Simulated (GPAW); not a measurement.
## Sr2GaSbO6 (I4/m): changed settings of a GW run in GPAW

What do changed inputs do to GW on Sr2GaSbO6 (I4/m)?

Calculated with GPAW 26.7.0; LDA and many-body steps on it, plane waves.

## (1) Starting point

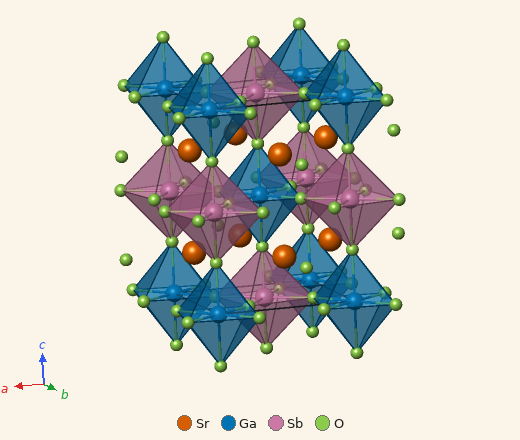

The cell as given, from a free direction (strontium orange, gallium blue, antimony pink, oxygen green). This picture shows the conventional cell, with its axes. Some periodic images of atoms are drawn too.

Structure file:

```cif
data_structure
_symmetry_space_group_name_H-M 'P 1'
_symmetry_Int_Tables_number 1
_cell_length_a 5.6636
_cell_length_b 5.6636
_cell_length_c 5.6636
_cell_angle_alpha 120.805
_cell_angle_beta 120.805
_cell_angle_gamma 88.612
_cell_volume 126.86
loop_
_atom_site_label
_atom_site_type_symbol
_atom_site_fract_x
_atom_site_fract_y
_atom_site_fract_z
_atom_site_occupancy
Sr1 Sr 0.75000 0.25000 0.50000 1
Sr2 Sr 0.25000 0.75000 0.50000 1
Ga3 Ga 0.00000 0.00000 0.00000 1
Sb4 Sb 0.50000 0.50000 0.00000 1
O5 O 0.79195 0.70861 0.50056 1
O6 O 0.29139 0.79195 0.08333 1
O7 O 0.70861 0.20805 0.91667 1
O8 O 0.20805 0.29139 0.49944 1
O9 O 0.74791 0.74791 0.00000 1
O10 O 0.25209 0.25209 0.00000 1
```

The cell and positions are those that the Materials Project relaxed with its own functionals (PBE, PBE+U or r2SCAN), kept fixed. Spin-orbit coupling is left out unless a step names it.

## (2) Base

This step: GPAW 26.7.0; G0W0 on LDA, plane waves, PAW.

Now the one-shot GW correction: screening in the RPA, then the self-energy of the levels asked for.

run.py reads:

```python
import json
import numpy as np
from gpaw.mpi import world
from gpaw.response.g0w0 import G0W0

gw = G0W0('full.gpw',
    filename='gw',
    kpts=[0, 1],
    bands=(35, 39),
    ecut=39,
    nbands=70,
    integrate_gamma='WS',
    ppa=True)
gw.calculate()
res = {mode: {k: v for k, v in r.items() if k != 'sigma_eskwn'}
       for mode, r in gw.all_results.items()}

if world.rank == 0:
    with open('result.json', 'w') as f:
        json.dump(res, f, default=lambda x: x.tolist())
```

Started as:

```console
> mpirun -n 4 gpaw python run.py
```

Numbers of over 12 decimals in the logs are rounded to 6 here.

Output:

```text
Using integrator: PointIntegrator
FrequencyGridDescriptor(from 0.000+0.000j to 0.000+27.211j eV, 2 points)
Nonperiodic BCs:  [False False False]
Using integrator: PointIntegrator
FrequencyGridDescriptor(from 0.000+0.000j to 0.000+27.211j eV, 2 points)
Nonperiodic BCs:  [False False False]
  ___  _ _ _
 |   || | | |
 | | || | | |
 |__ ||_____|
 |___|

BZ k-points: Symmetries present (total): 2

  [... matrices ...]
64 k-points: 4 x 4 x 4 Monkhorst-Pack grid + [1/8,1/8,1/8]
36 k-points in the irreducible part of the Brillouin zone
       k-points in crystal coordinates                weights
   0:     0.00000000    0.00000000    0.00000000          1/64
   1:     0.00000000    0.00000000    0.25000000          2/64
   2:     0.00000000    0.00000000    0.50000000          1/64
   3:     0.00000000    0.25000000   -0.25000000          2/64
   4:     0.00000000    0.25000000    0.00000000          2/64
   5:     0.00000000    0.25000000    0.25000000          2/64
   6:     0.00000000    0.25000000    0.50000000          2/64
   7:     0.00000000    0.50000000    0.00000000          1/64
   8:     0.00000000    0.50000000    0.25000000          2/64
   9:     0.00000000    0.50000000    0.50000000          1/64
          ...
  35:     0.50000000    0.50000000    0.50000000          1/64

Distributing spins, k-points and bands (1 x 2 x 4) over 4 processes
Number of blocks: 1

Quasi particle states:
k-points (IBZ indices): [0, 1]
Band range: (35, 39)
  [... matrices ...]
Computational parameters:
Plane wave cut-off: 39 eV
Number of bands: 70
Coulomb cutoff: None
Broadening: 0.1 eV

fxc modes: GW
Kernel: RPA
Using Godby-Needs plasmon-pole approximation:
  Fitting energy: i*E0, E0 = 1.000 Hartree
Summing all q:

Calculating screened Coulomb potential
No Coulomb truncation
FrequencyGridDescriptor(from 0.000+0.000j to 0.000+27.211j eV, 2 points)
Removing empty qpoint cache files...

Calculating chi0 body with:
    Ground state adapter containing:
    Number of spins: 1
    Number of kpoints: 64
    Number of irreducible kpoints: 36
    Number of completely occupied states: 37
    Number of partially occupied states: 37
    Occupied states memory: 18.5 M / cpu

    Linear response parametrization:
    q_c: [0.0, 0.0, 0.0]
    Number of frequency points: 2
    Planewave cutoff: 39.0
    Number of bands: 70
    Number of planewaves: 65
    Broadening (eta): 1e-06
    comm.size: 4
    kncomm.size: 4
    blockcomm.size: 1

    Memory estimate of potentially large arrays:
        chi0_wGG: 0.128937 M / cpu
Integrating chi0 body.

Symmetries of q_c:
    Direct symmetries (Uq -> q): 2
    Indirect symmetries (TUq -> q): 0
In total 2 allowed symmetries.

  [... matrices ...]
36 groups of equivalent kpoints. 43.75% reduction.

Integral kind: response function
Integrating chi0 head and wings.

Symmetries of q_c:
    Direct symmetries (Uq -> q): 2
    Indirect symmetries (TUq -> q): 0
In total 2 allowed symmetries.

  [... matrices ...]
36 groups of equivalent kpoints. 43.75% reduction.

Integral kind: response function wings

Calculating chi0 body with:
    Ground state adapter containing:
    Number of spins: 1
    Number of kpoints: 64
    Number of irreducible kpoints: 36
    Number of completely occupied states: 37
    Number of partially occupied states: 37
    Occupied states memory: 18.5 M / cpu

    Linear response parametrization:
[... the further q-points ...]

Results:
f:      Occupation numbers
eps:     KS-eigenvalues [eV]
vxc:     KS vxc [eV]
exx:     Exact exchange [eV]
sigma:   Self-energies [eV]
dsigma:  Self-energy derivatives
Z:       Renormalization factors
qp:      QP-energies [eV]

k-point 0 (0): (0.000, 0.000, 0.000)                GW
band       f     eps     vxc     exx   sigma  dsigma       Z      qp
                                                                   GW
  35   1.000   5.724 -20.887 -26.233   5.095  -0.278   0.782   5.528
  36   1.000   5.724 -20.887 -26.233   5.095  -0.278   0.782   5.528
  37   0.000   6.900 -20.056 -17.013  -0.891  -0.209   0.827   8.680
  38   0.000  11.160 -12.118  -6.476  -2.938  -0.160   0.862  13.491

k-point 1 (1): (0.000, 0.000, 0.250)                GW
band       f     eps     vxc     exx   sigma  dsigma       Z      qp
                                                                   GW
  35   1.000   5.138 -20.315 -25.610   5.042  -0.286   0.778   4.941
  36   1.000   5.725 -20.890 -26.244   5.102  -0.279   0.782   5.528
  37   0.000   8.281 -20.495 -16.055  -1.712  -0.206   0.829  10.544
  38   0.000  11.968 -13.656  -7.889  -2.925  -0.170   0.855  14.399
```

Wall time 4.1 min (4 MPI ranks of Intel Xeon Platinum 8488C (Sapphire Rapids), shared host); peak memory 4 GiB; 16 min of CPU time.

Numbers from this step:

* G0W0 gap on the points computed: 3.152 eV
* least direct G0W0 gap on the computed points: 3.152 eV
* Z at the valence top: 0.7822
* Z at the conduction bottom: 0.8274
* starting gap on the mesh: 1.175 eV
* k of the valence top: 0, 0, 0
* k of the conduction bottom: 0, 0, 0

The gap on the mesh goes from 1.17 eV to 3.15 eV, a correction of +1.98 eV.

## (3) No empty band in the sums

run.py, as its differences from that of step 2:

```diff
@@ -9,4 +9,4 @@
     bands=(35, 39),
-    ecut=39,
-    nbands=70,
+    ecut=52,
+    nbands=37,
     integrate_gamma='WS',
```

Started as:

```console
> mpirun -n 4 gpaw python run.py
```

Output:

```text
Using integrator: PointIntegrator
FrequencyGridDescriptor(from 0.000+0.000j to 0.000+27.211j eV, 2 points)
Nonperiodic BCs:  [False False False]
Using integrator: PointIntegrator
FrequencyGridDescriptor(from 0.000+0.000j to 0.000+27.211j eV, 2 points)
Nonperiodic BCs:  [False False False]
  ___  _ _ _
 |   || | | |
 | | || | | |
 |__ ||_____|
 |___|

BZ k-points: Symmetries present (total): 2

  [... matrices ...]
64 k-points: 4 x 4 x 4 Monkhorst-Pack grid + [1/8,1/8,1/8]
36 k-points in the irreducible part of the Brillouin zone
       k-points in crystal coordinates                weights
   0:     0.00000000    0.00000000    0.00000000          1/64
   1:     0.00000000    0.00000000    0.25000000          2/64
   2:     0.00000000    0.00000000    0.50000000          1/64
[...]
9:     0.00000000    0.50000000    0.50000000          1/64
          ...
  35:     0.50000000    0.50000000    0.50000000          1/64

Distributing spins, k-points and bands (1 x 2 x 4) over 4 processes
Number of blocks: 1

Quasi particle states:
k-points (IBZ indices): [0, 1]
Band range: (35, 39)
  [... matrices ...]
Computational parameters:
Plane wave cut-off: 52 eV
Number of bands: 37
Coulomb cutoff: None
Broadening: 0.1 eV

fxc modes: GW
Kernel: RPA
Using Godby-Needs plasmon-pole approximation:
  Fitting energy: i*E0, E0 = 1.000 Hartree
Summing all q:

Calculating screened Coulomb potential
No Coulomb truncation
FrequencyGridDescriptor(from 0.000+0.000j to 0.000+27.211j eV, 2 points)
Removing empty qpoint cache files...

Calculating chi0 body with:
    Ground state adapter containing:
    Number of spins: 1
    Number of kpoints: 64
    Number of irreducible kpoints: 36
    Number of completely occupied states: 37
    Number of partially occupied states: 37
[...]
Planewave cutoff: 52.0
    Number of bands: 37
    Number of planewaves: 113
    Broadening (eta): 1e-06
    comm.size: 4
    kncomm.size: 4
    blockcomm.size: 1

    Memory estimate of potentially large arrays:
        chi0_wGG: 0.389679 M / cpu
Integrating chi0 body.

Symmetries of q_c:
    Direct symmetries (Uq -> q): 2
    Indirect symmetries (TUq -> q): 0
In total 2 allowed symmetries.

  [... matrices ...]
36 groups of equivalent kpoints. 43.75% reduction.

Integral kind: response function
Integrating chi0 head and wings.

Symmetries of q_c:
    Direct symmetries (Uq -> q): 2
    Indirect symmetries (TUq -> q): 0
In total 2 allowed symmetries.

  [... matrices ...]
36 groups of equivalent kpoints. 43.75% reduction.

Integral kind: response function wings

Calculating chi0 body with:
    Ground state adapter containing:
    Number of spins: 1
    Number of kpoints: 64
    Number of irreducible kpoints: 36
    Number of completely occupied states: 37
    Number of partially occupied states: 37
    Occupied states memory: 18.5 M / cpu

    Linear response parametrization:
    q_c: [0.0, 0.0, 0.25]
[... the further q-points ...]

Results:
f:      Occupation numbers
eps:     KS-eigenvalues [eV]
vxc:     KS vxc [eV]
exx:     Exact exchange [eV]
sigma:   Self-energies [eV]
dsigma:  Self-energy derivatives
Z:       Renormalization factors
qp:      QP-energies [eV]

k-point 0 (0): (0.000, 0.000, 0.000)                GW
band       f     eps     vxc     exx   sigma  dsigma       Z      qp
                                                                   GW
  35   1.000   5.724 -20.887 -26.233     nan     nan     nan     nan
  36   1.000   5.724 -20.887 -26.233     nan     nan     nan     nan
  37   0.000   6.900 -20.056 -17.013     nan     nan     nan     nan
[...]
k-point 1 (1): (0.000, 0.000, 0.250)                GW
band       f     eps     vxc     exx   sigma  dsigma       Z      qp
                                                                   GW
[...]
37   0.000   8.281 -20.495 -16.055     nan     nan     nan     nan
  38   0.000  11.968 -13.656  -7.889     nan     nan     nan     nan
```

Wall time 74 s (4 MPI ranks); peak memory 4 GiB; 4.9 min of CPU time.

The run ended normally, though the input holds a fault or crude settings.

The fault put into this input: no empty band in the sums.

## (4) The runs together

Times are wall times on 4 MPI ranks of Intel Xeon Platinum 8488C (Sapphire Rapids), shared host, good to a factor of about two.

```
 run   mesh  bands  screening cutoff (eV)  DFT gap (eV)  gap on the mesh (eV)  direct (eV)     time
base  4×4×4     70                     39         1.175                 3.152        3.152  4.1 min
```

## (5) Summary of results

```
base         : 3.152 eV
known limits : not at the basis limit; no spin-orbit coupling
```

**Reading.** Bands and cutoff are finite, so the gap is not at the basis limit. The miss can reach some tenths of an eV and take either sign; the mesh is an error of its own. These stock PAW sets were not made for GW; the filled d or f shell of Ga lies in the frozen core, which bears on start and correction. In the G0W0 run levels were corrected at 2 k points alone, so a gap called «on the mesh» is the least over those, and an edge elsewhere would be missed. Mesh or cutoff lie under what a gap needs, so these runs test behaviour and cost; their gaps are not to be quoted. The many-body steps are scalar-relativistic: spin-orbit coupling is not in them.

[Paths, hosts, dates, memory and timing lines, banners, echoed tables and standing remarks are left out of the program output.]

[Logs are printed without paths, hosts, clocks, repeated set-up lines and the standing remarks that a program may print on its own settings, such as how far it seeks lower states.]

[Runs of the session that timed out or met a known fault of the program may be left out.]

[Hosts, paths, dates, database ids (printed as entryN), source tags and the programs' standing remarks are cut or masked in the printed files.]
